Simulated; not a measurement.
Single-point calculation, with input and output: GaSiH$_{5}$Cl$_{2}$

The run: single-point calculation of GaSiH$_{5}$Cl$_{2}$. Method and program: RKS PBE0-D4/def2-TZVPP.

The geometry is a transition state. The reaction was set up to form Ga1–Si6 and H2–H5 and to break Ga1–H2 and H5–Si6 (atoms counted from 1 in the order of the input); sticks are drawn by distance alone. The geometry comes from this level: PBE0-D4/def2-TZVP.

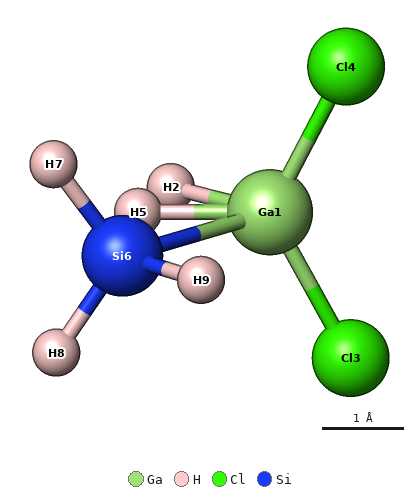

*The structure (ball-and-stick view, seen at a tilt; atoms are numbered from 1 in the order of the input). Sticks mark near contacts.*

### Input
```yaml
crystal:
  periodic: [false, false, false]
  atoms:
    - {symbol: Ga, position_ang: [-1.188280, 0.460776, -0.251318]}
    - {symbol: H, position_ang: [-1.710583, -0.911149, 0.639644]}
    - {symbol: Cl, position_ang: [-1.626244, 0.213493, -2.318717]}
    - {symbol: Cl, position_ang: [-1.515925, 2.240591, 0.867909]}
    - {symbol: H, position_ang: [-0.552278, -0.829117, 0.547040]}
    - {symbol: Si, position_ang: [1.286390, -0.273112, 0.129008]}
    - {symbol: H, position_ang: [1.761945, -0.231589, 1.534857]}
    - {symbol: H, position_ang: [1.688355, -1.545594, -0.522844]}
    - {symbol: H, position_ang: [1.856619, 0.875801, -0.625478]}
basis:
  gaussian: {orbitals: def2-TZVPP}
hamiltonian: {xc: pbe0, dispersion: d4}
output: {orbitals: {seedname: orbitals}}
```

Run on 8 threads of Arm Neoverse V1, 23 GiB of memory available, shared host.

Run as:
```bash
dft run in.yaml --threads 8 --pin off --events-out ev --progress --plain --max-ram 19148MiB
```

### What the program printed
```
Functional definition: PBE0
  name "PBE0"
  cite "Adamo & Barone, J. Chem. Phys. 110, 6158 (1999) doi:10.1063/1.478522"
  cite "Perdew, Burke & Ernzerhof, Phys. Rev. Lett. 77, 3865 (1996) doi:10.1103/PhysRevLett.77.3865"
  parent pbe
  parameter a = 0.25
  parameter kappa = 0.804
  parameter beta = 0.06672455060314922
  exchange = (1 - a)*pbe_x(kappa = kappa, mu = beta*pi^2/3) + a*exact_x
  correlation = pbe_c(beta = beta)
1649 factors; their error is unknown
mean field evaluation 1: about -85363.9721 eV, gradient 3.0e1 eV
mean field evaluation 2: about -85363.4125 eV, gradient 4.1e1 eV
mean field evaluation 4: about -85365.3168 eV, gradient 1.0e0 eV
mean field evaluation 8: about -85365.5818 eV, gradient 2.7e-1 eV
mean field evaluation 16: about -85365.5819 eV, gradient 4.9e-5 eV
mean field -85365.58190659 eV, -3137.1272721976 hartree, gradient 4.9e-5 eV, S^2 0.000000; 0 other end points of the search recorded, 0 dependent functions left out
reference -85365.58194145 eV, -3137.1272734786 hartree; 42, 42 occupied and 202, 202 virtual orbitals, 1649 factors
Total energy: -85365.80962853 eV, -3137.1356408244 hartree
```

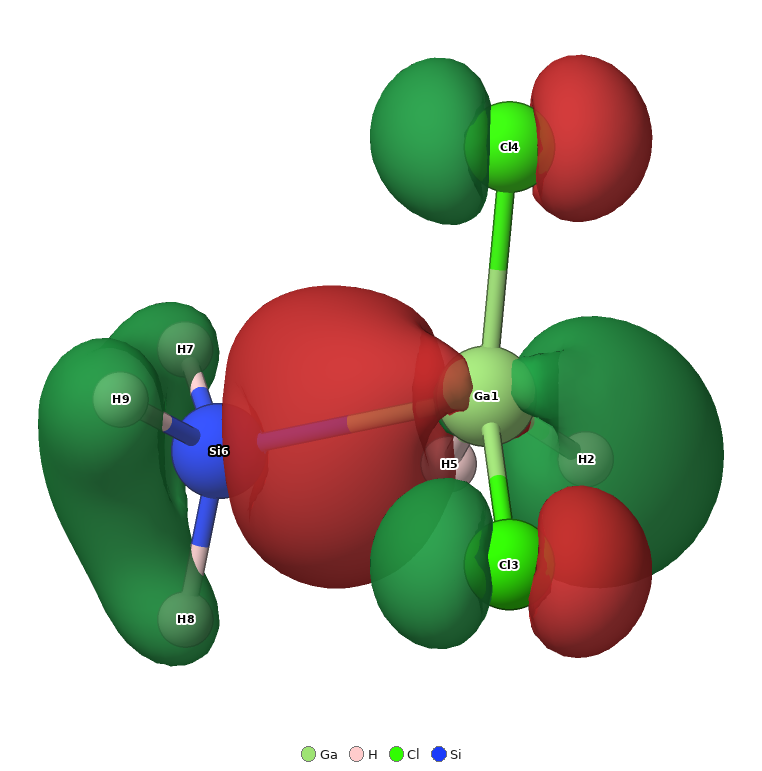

*One frontier orbital at ±0.1 Å⁻³ᐟ² (green and red are the two phases), seen at an oblique angle.*

The HOMO, at −7.58 eV. It lies mainly on Si6 (30 %), H2 (20 %), Ga1 (20 %), Cl3 (10 %) and Cl4 (10 %).

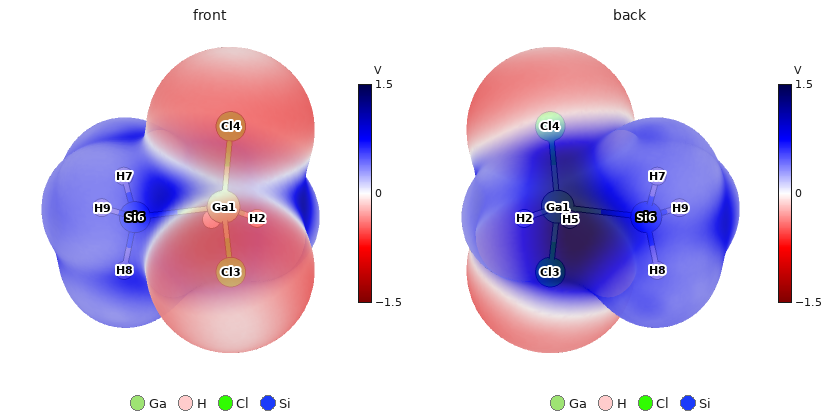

*The molecular electrostatic potential painted on the density surface at 0.001 e/bohr³, seen at a tilt and from behind; the colour scale runs from red (negative) to blue (positive).*

A positive charge is drawn to the negative regions and a negative charge to the positive ones.

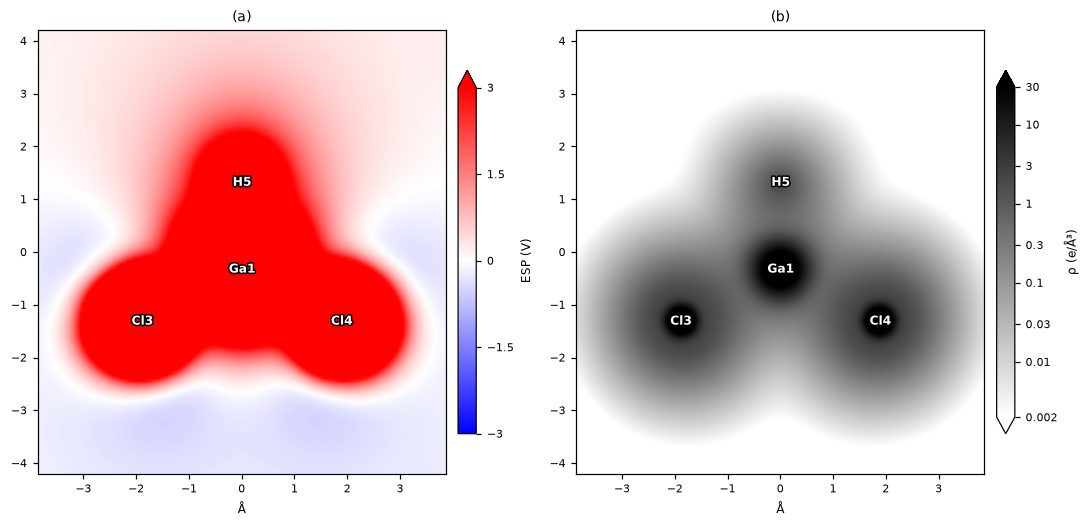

*(a) electrostatic potential; (b) total electron density on the plane of atoms Cl4, Ga1 and H5.*

The section cuts through Ga, Cl and H sites.

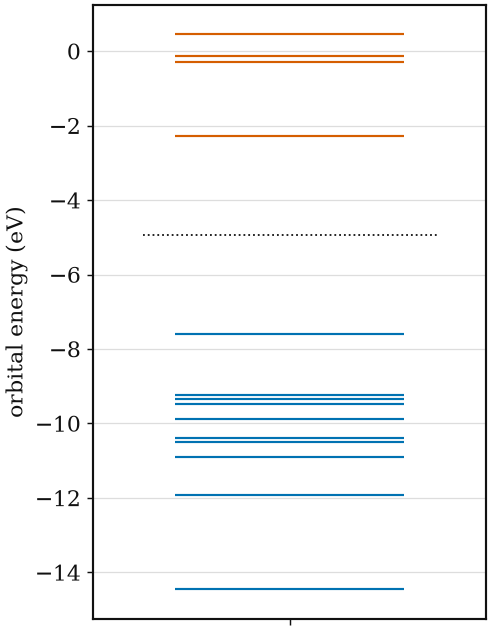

*Orbital energies near the frontier; the dotted line parts filled from empty levels, and levels within 0.02 eV of each other stand side by side.*

Highest filled −7.58 eV, lowest empty −2.27 eV, 5.31 eV apart.

### Key numbers

```csv
quantity,value
outcome,converged
total energy,−85365.8096 eV
mean-field energy,−85365.5819 eV
dispersion energy,−0.2277 eV
SCF solution under orbital rotations,stable
HOMO,−7.58 eV
LUMO,−2.27 eV
wall time,2.3 s (CPU time 16 s)
peak memory,0.93 GiB
```
